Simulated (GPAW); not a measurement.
**CdTe (P6_3mc): changed settings of a GW run in GPAW**

Aim: change inputs of a GW run on CdTe (P6_3mc) and see what moves.

Program: GPAW 26.7.0. Level of theory: LDA and many-body steps on it, plane waves. Results are calculated unless marked as measured.

## (1) Set-up

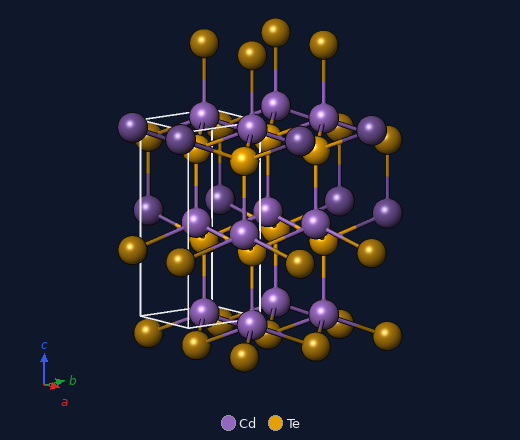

The starting structure, seen slightly off an axis (cadmium purple, tellurium orange). 2×2×1 cells are drawn. Some periodic images of atoms are drawn too.

Coordinates:

```cif
data_structure
_symmetry_space_group_name_H-M 'P6_3mc'
_symmetry_Int_Tables_number 186
_cell_length_a 4.6333
_cell_length_b 4.6333
_cell_length_c 7.6024
_cell_angle_alpha 90.000
_cell_angle_beta 90.000
_cell_angle_gamma 120.000
_cell_volume 141.34
loop_
_atom_site_label
_atom_site_type_symbol
_atom_site_symmetry_multiplicity
_atom_site_Wyckoff_symbol
_atom_site_fract_x
_atom_site_fract_y
_atom_site_fract_z
_atom_site_occupancy
Cd1 Cd 2 b 0.33333 0.66667 0.00036 1
Te1 Te 2 b 0.33333 0.66667 0.37464 1
```

The cell and positions are those that the Materials Project relaxed with its own functionals (PBE, PBE+U or r2SCAN), kept fixed. This is not the form that CdTe usually takes at ambient conditions. Spin-orbit coupling is left out unless a step names it.

## (2) Base

This step: GPAW 26.7.0; G0W0 on LDA, plane waves, PAW.

Now the one-shot GW correction: screening in the RPA, then the self-energy of the levels asked for.

Contents of run.py:

```python
import json
import numpy as np
from gpaw.mpi import world
from gpaw.response.g0w0 import G0W0

gw = G0W0('full.gpw',
    filename='gw',
    kpts=[0],
    bands=(16, 20),
    ecut=60,
    nbands=149,
    integrate_gamma='WS',
    ppa=True)
gw.calculate()
res = {mode: {k: v for k, v in r.items() if k != 'sigma_eskwn'}
       for mode, r in gw.all_results.items()}

if world.rank == 0:
    with open('result.json', 'w') as f:
        json.dump(res, f, default=lambda x: x.tolist())
```

Started as:

```
mpirun -n 4 gpaw python run.py
```

Numbers of over 12 decimals in the logs are rounded to 6 here.

Output:

```text
Using integrator: PointIntegrator
FrequencyGridDescriptor(from 0.000+0.000j to 0.000+27.211j eV, 2 points)
Nonperiodic BCs:  [False False False]
Using integrator: PointIntegrator
FrequencyGridDescriptor(from 0.000+0.000j to 0.000+27.211j eV, 2 points)
Nonperiodic BCs:  [False False False]
  ___  _ _ _
 |   || | | |
 | | || | | |
 |__ ||_____|
 |___|

BZ k-points: Symmetries present (total): 6

  [... matrices ...]
18 k-points: 3 x 3 x 2 Monkhorst-Pack grid + [0.000000,0.000000,1/4]
6 k-points in the irreducible part of the Brillouin zone
       k-points in crystal coordinates                weights
   0:     0.00000000    0.00000000    0.00000000          1/18
   1:     0.00000000    0.00000000    0.50000000          1/18
   2:     0.33333333    0.00000000    0.00000000          6/18
   3:     0.33333333    0.00000000    0.50000000          6/18
   4:     0.33333333    0.33333333    0.00000000          2/18
   5:     0.33333333    0.33333333    0.50000000          2/18

Distributing spins, k-points and bands (1 x 1 x 4) over 4 processes
Number of blocks: 1

Quasi particle states:
k-points (IBZ indices): [0]
Band range: (16, 20)
  [... matrices ...]
Computational parameters:
Plane wave cut-off: 60 eV
Number of bands: 149
Coulomb cutoff: None
Broadening: 0.1 eV

fxc modes: GW
Kernel: RPA
Using Godby-Needs plasmon-pole approximation:
  Fitting energy: i*E0, E0 = 1.000 Hartree
Summing all q:

Calculating screened Coulomb potential
No Coulomb truncation
FrequencyGridDescriptor(from 0.000+0.000j to 0.000+27.211j eV, 2 points)
Removing empty qpoint cache files...

Calculating chi0 body with:
    Ground state adapter containing:
    Number of spins: 1
    Number of kpoints: 18
    Number of irreducible kpoints: 6
    Number of completely occupied states: 18
    Number of partially occupied states: 18
    Occupied states memory: 6.328125 M / cpu

    Linear response parametrization:
    q_c: [0.0, 0.0, 0.0]
    Number of frequency points: 2
    Planewave cutoff: 60.0
    Number of bands: 149
    Number of planewaves: 135
    Broadening (eta): 1e-06
    comm.size: 4
    kncomm.size: 4
    blockcomm.size: 1

    Memory estimate of potentially large arrays:
        chi0_wGG: 0.556183 M / cpu
Integrating chi0 body.

Symmetries of q_c:
    Direct symmetries (Uq -> q): 6
    Indirect symmetries (TUq -> q): 6
In total 12 allowed symmetries.

  [... matrices ...]
6 groups of equivalent kpoints. 66.666667% reduction.

Integral kind: response function
Integrating chi0 head and wings.

Symmetries of q_c:
    Direct symmetries (Uq -> q): 6
    Indirect symmetries (TUq -> q): 6
In total 12 allowed symmetries.

  [... matrices ...]
6 groups of equivalent kpoints. 66.666667% reduction.

Integral kind: response function wings

Calculating chi0 body with:
    Ground state adapter containing:
    Number of spins: 1
    Number of kpoints: 18
    Number of irreducible kpoints: 6
    Number of completely occupied states: 18
    Number of partially occupied states: 18
    Occupied states memory: 6.328125 M / cpu

[... the further q-points ...]

Results:
f:      Occupation numbers
eps:     KS-eigenvalues [eV]
vxc:     KS vxc [eV]
exx:     Exact exchange [eV]
sigma:   Self-energies [eV]
dsigma:  Self-energy derivatives
Z:       Renormalization factors
qp:      QP-energies [eV]

k-point 0 (0): (0.000, 0.000, 0.000)                GW
band       f     eps     vxc     exx   sigma  dsigma       Z      qp
                                                                   GW
  16   1.000   3.055 -16.051 -17.801   1.821  -0.274   0.785   3.110
  17   1.000   3.055 -16.051 -17.801   1.821  -0.274   0.785   3.110
  18   0.000   3.489 -13.846  -9.547  -3.137  -0.253   0.798   4.417
  19   0.000   4.496 -12.556  -8.162  -3.432  -0.256   0.796   5.262
```

Run time: 23 s. Hardware: 4 MPI ranks of Intel Xeon Platinum 8488C (Sapphire Rapids), shared host; peak memory 1.5 GiB; 89 s of CPU time.

This step gave:

- G0W0 gap on the points computed: 1.306 eV
- least direct G0W0 gap on the computed points: 1.306 eV
- Z at the valence top: 0.7849
- Z at the conduction bottom: 0.7982
- starting gap on the mesh: 0.4341 eV
- k of the valence top: 0, 0, 0
- k of the conduction bottom: 0, 0, 0

The gap on the mesh goes from 0.43 eV to 1.31 eV, a correction of +0.87 eV.

## (3) Fit frequency of the plasmon pole

Edit run.py of step 2 so:

```diff
@@ -9,6 +9,7 @@
     bands=(16, 20),
-    ecut=60,
-    nbands=149,
+    ecut=80,
+    nbands=229,
     integrate_gamma='WS',
-    ppa=True)
+    ppa=True,
+    E0=15.0)
 gw.calculate()
```

Started as:

```
mpirun -n 4 gpaw python run.py
```

Output:

```text
Using integrator: PointIntegrator
FrequencyGridDescriptor(from 0.000+0.000j to 0.000+15.000j eV, 2 points)
Nonperiodic BCs:  [False False False]
Using integrator: PointIntegrator
FrequencyGridDescriptor(from 0.000+0.000j to 0.000+15.000j eV, 2 points)
Nonperiodic BCs:  [False False False]
  ___  _ _ _
 |   || | | |
 | | || | | |
 |__ ||_____|
 |___|

BZ k-points: Symmetries present (total): 6

  [... matrices ...]
18 k-points: 3 x 3 x 2 Monkhorst-Pack grid + [0.000000,0.000000,1/4]
6 k-points in the irreducible part of the Brillouin zone
       k-points in crystal coordinates                weights
   0:     0.00000000    0.00000000    0.00000000          1/18
   1:     0.00000000    0.00000000    0.50000000          1/18
   2:     0.33333333    0.00000000    0.00000000          6/18
   3:     0.33333333    0.00000000    0.50000000          6/18
   4:     0.33333333    0.33333333    0.00000000          2/18
   5:     0.33333333    0.33333333    0.50000000          2/18

Distributing spins, k-points and bands (1 x 1 x 4) over 4 processes
Number of blocks: 1

Quasi particle states:
k-points (IBZ indices): [0]
Band range: (16, 20)
  [... matrices ...]
Computational parameters:
Plane wave cut-off: 80 eV
Number of bands: 229
Coulomb cutoff: None
Broadening: 0.1 eV

fxc modes: GW
Kernel: RPA
Using Godby-Needs plasmon-pole approximation:
  Fitting energy: i*E0, E0 = 0.551 Hartree
Summing all q:

Calculating screened Coulomb potential
No Coulomb truncation
FrequencyGridDescriptor(from 0.000+0.000j to 0.000+15.000j eV, 2 points)
Removing empty qpoint cache files...

Calculating chi0 body with:
    Ground state adapter containing:
    Number of spins: 1
    Number of kpoints: 18
    Number of irreducible kpoints: 6
    Number of completely occupied states: 18
    Number of partially occupied states: 18
    Occupied states memory: 6.328125 M / cpu

    Linear response parametrization:
    q_c: [0.0, 0.0, 0.0]
    Number of frequency points: 2
    Planewave cutoff: 80.0
    Number of bands: 229
    Number of planewaves: 245
    Broadening (eta): 1e-06
    comm.size: 4
    kncomm.size: 4
    blockcomm.size: 1

    Memory estimate of potentially large arrays:
        chi0_wGG: 1.831818 M / cpu
Integrating chi0 body.

Symmetries of q_c:
    Direct symmetries (Uq -> q): 6
    Indirect symmetries (TUq -> q): 6
In total 12 allowed symmetries.

  [... matrices ...]
6 groups of equivalent kpoints. 66.666667% reduction.

Integral kind: response function
Integrating chi0 head and wings.

Symmetries of q_c:
    Direct symmetries (Uq -> q): 6
    Indirect symmetries (TUq -> q): 6
In total 12 allowed symmetries.

  [... matrices ...]
6 groups of equivalent kpoints. 66.666667% reduction.

Integral kind: response function wings

Calculating chi0 body with:
    Ground state adapter containing:
    Number of spins: 1
    Number of kpoints: 18
    Number of irreducible kpoints: 6
    Number of completely occupied states: 18
    Number of partially occupied states: 18
    Occupied states memory: 6.328125 M / cpu

[... the further q-points ...]

Results:
f:      Occupation numbers
eps:     KS-eigenvalues [eV]
vxc:     KS vxc [eV]
exx:     Exact exchange [eV]
sigma:   Self-energies [eV]
dsigma:  Self-energy derivatives
Z:       Renormalization factors
qp:      QP-energies [eV]

k-point 0 (0): (0.000, 0.000, 0.000)                GW
band       f     eps     vxc     exx   sigma  dsigma       Z      qp
                                                                   GW
  16   1.000   3.055 -16.051 -17.801   1.700  -0.298   0.770   3.016
  17   1.000   3.055 -16.051 -17.801   1.700  -0.298   0.770   3.016
  18   0.000   3.489 -13.846  -9.547  -3.244  -0.274   0.785   4.317
  19   0.000   4.496 -12.556  -8.162  -3.524  -0.277   0.783   5.178
```

Wall time 36 s (4 MPI ranks); peak memory 1.9 GiB; 2.4 min of CPU time.

This step gave:

- G0W0 gap on the points computed: 1.301 eV
- least direct G0W0 gap on the computed points: 1.301 eV
- Z at the valence top: 0.7704
- Z at the conduction bottom: 0.7850
- starting gap on the mesh: 0.4341 eV
- k of the valence top: 0, 0, 0
- k of the conduction bottom: 0, 0, 0

Against G0W0 in GPAW (3×3×2 mesh, 149 bands, screening to 60 eV, Godby-Needs plasmon pole), the gap moves by −0.005 eV.

## (4) No empty band in the sums

Edit run.py of step 3 so:

```diff
@@ -10,6 +10,5 @@
     ecut=80,
-    nbands=229,
+    nbands=18,
     integrate_gamma='WS',
-    ppa=True,
-    E0=15.0)
+    ppa=True)
 gw.calculate()
```

Started as:

```
mpirun -n 4 gpaw python run.py
```

Output:

```text
Using integrator: PointIntegrator
FrequencyGridDescriptor(from 0.000+0.000j to 0.000+27.211j eV, 2 points)
Nonperiodic BCs:  [False False False]
Using integrator: PointIntegrator
FrequencyGridDescriptor(from 0.000+0.000j to 0.000+27.211j eV, 2 points)
Nonperiodic BCs:  [False False False]
  ___  _ _ _
 |   || | | |
 | | || | | |
 |__ ||_____|
 |___|

BZ k-points: Symmetries present (total): 6

  [... matrices ...]
18 k-points: 3 x 3 x 2 Monkhorst-Pack grid + [0.000000,0.000000,1/4]
6 k-points in the irreducible part of the Brillouin zone
       k-points in crystal coordinates                weights
   0:     0.00000000    0.00000000    0.00000000          1/18
   1:     0.00000000    0.00000000    0.50000000          1/18
   2:     0.33333333    0.00000000    0.00000000          6/18
   3:     0.33333333    0.00000000    0.50000000          6/18
   4:     0.33333333    0.33333333    0.00000000          2/18
   5:     0.33333333    0.33333333    0.50000000          2/18

Distributing spins, k-points and bands (1 x 1 x 4) over 4 processes
Number of blocks: 1

Quasi particle states:
k-points (IBZ indices): [0]
Band range: (16, 20)
  [... matrices ...]
Computational parameters:
Plane wave cut-off: 80 eV
Number of bands: 18
Coulomb cutoff: None
Broadening: 0.1 eV

fxc modes: GW
Kernel: RPA
Using Godby-Needs plasmon-pole approximation:
  Fitting energy: i*E0, E0 = 1.000 Hartree
Summing all q:

Calculating screened Coulomb potential
No Coulomb truncation
FrequencyGridDescriptor(from 0.000+0.000j to 0.000+27.211j eV, 2 points)
Removing empty qpoint cache files...

Calculating chi0 body with:
    Ground state adapter containing:
    Number of spins: 1
    Number of kpoints: 18
    Number of irreducible kpoints: 6
    Number of completely occupied states: 18
    Number of partially occupied states: 18
    Occupied states memory: 6.328125 M / cpu

    Linear response parametrization:
    q_c: [0.0, 0.0, 0.0]
    Number of frequency points: 2
    Planewave cutoff: 80.0
    Number of bands: 18
    Number of planewaves: 245
    Broadening (eta): 1e-06
    comm.size: 4
    kncomm.size: 4
    blockcomm.size: 1

    Memory estimate of potentially large arrays:
        chi0_wGG: 1.831818 M / cpu
Integrating chi0 body.

Symmetries of q_c:
    Direct symmetries (Uq -> q): 6
    Indirect symmetries (TUq -> q): 6
In total 12 allowed symmetries.

  [... matrices ...]
6 groups of equivalent kpoints. 66.666667% reduction.

Integral kind: response function
Integrating chi0 head and wings.

Symmetries of q_c:
    Direct symmetries (Uq -> q): 6
    Indirect symmetries (TUq -> q): 6
In total 12 allowed symmetries.

  [... matrices ...]
6 groups of equivalent kpoints. 66.666667% reduction.

Integral kind: response function wings

Calculating chi0 body with:
    Ground state adapter containing:
    Number of spins: 1
    Number of kpoints: 18
    Number of irreducible kpoints: 6
    Number of completely occupied states: 18
    Number of partially occupied states: 18
    Occupied states memory: 6.328125 M / cpu

[... the further q-points ...]

Results:
f:      Occupation numbers
eps:     KS-eigenvalues [eV]
vxc:     KS vxc [eV]
exx:     Exact exchange [eV]
sigma:   Self-energies [eV]
dsigma:  Self-energy derivatives
Z:       Renormalization factors
qp:      QP-energies [eV]

k-point 0 (0): (0.000, 0.000, 0.000)                GW
band       f     eps     vxc     exx   sigma  dsigma       Z      qp
                                                                   GW
  16   1.000   3.055 -16.051 -17.801     nan     nan     nan     nan
  17   1.000   3.055 -16.051 -17.801     nan     nan     nan     nan
  18   0.000   3.489 -13.846  -9.547     nan     nan     nan     nan
  19   0.000   4.496 -12.556  -8.162     nan     nan     nan     nan
```

Elapsed: 10 s, on 4 MPI ranks; peak memory 1.2 GiB.

The run ended normally, though the input holds a fault or crude settings.

The fault put into this input: no empty band in the sums.

## (5) Side by side

Times are wall times on 4 MPI ranks of Intel Xeon Platinum 8488C (Sapphire Rapids), shared host, good to a factor of about two.

```
                              run   mesh  bands  screening cutoff (eV)  DFT gap (eV)  gap on the mesh (eV)  direct (eV)  time
                             base  3×3×2    149                     60         0.434                 1.306        1.306  23 s
fit frequency of the plasmon pole  3×3×2    229                     80         0.434                 1.301        1.301  36 s
```

## (6) What came out

```yaml
base: 1.306 eV
fit_frequency_of_the_plasmon_pole: 1.301 eV
known_limits: not at the basis limit; no spin-orbit coupling; coarse k mesh
```

**Reading.** Fit frequency of the plasmon pole: −0.005 eV against base (keys changed: ecut_chi, nbands and E0; the shift is their joint effect). Bands and cutoff are finite, so the gap is not at the basis limit. The miss can reach some tenths of an eV and take either sign; the mesh is an error of its own. These stock PAW sets were not made for GW; the filled d or f shell of Te lies in the frozen core, which bears on start and correction. In the G0W0 runs levels were corrected at 1 k point alone, so a gap called «on the mesh» is the least over those, and an edge elsewhere would be missed. The 3×3×2 mesh is coarse for this cell, which bears on the long-range parts of exchange and screening. The many-body steps are scalar-relativistic: spin-orbit coupling is not in them.

[Paths, hosts, dates, memory and timing lines, banners, echoed tables and standing remarks are left out of the program output.]

[Logs are printed without paths, hosts, clocks, repeated set-up lines and the standing remarks that a program may print on its own settings, such as how far it seeks lower states.]

[Runs of the session that timed out or met a known fault of the program may be left out.]

[Hosts, paths, dates, database ids (printed as entryN), source tags and the programs' standing remarks are cut or masked in the printed files.]
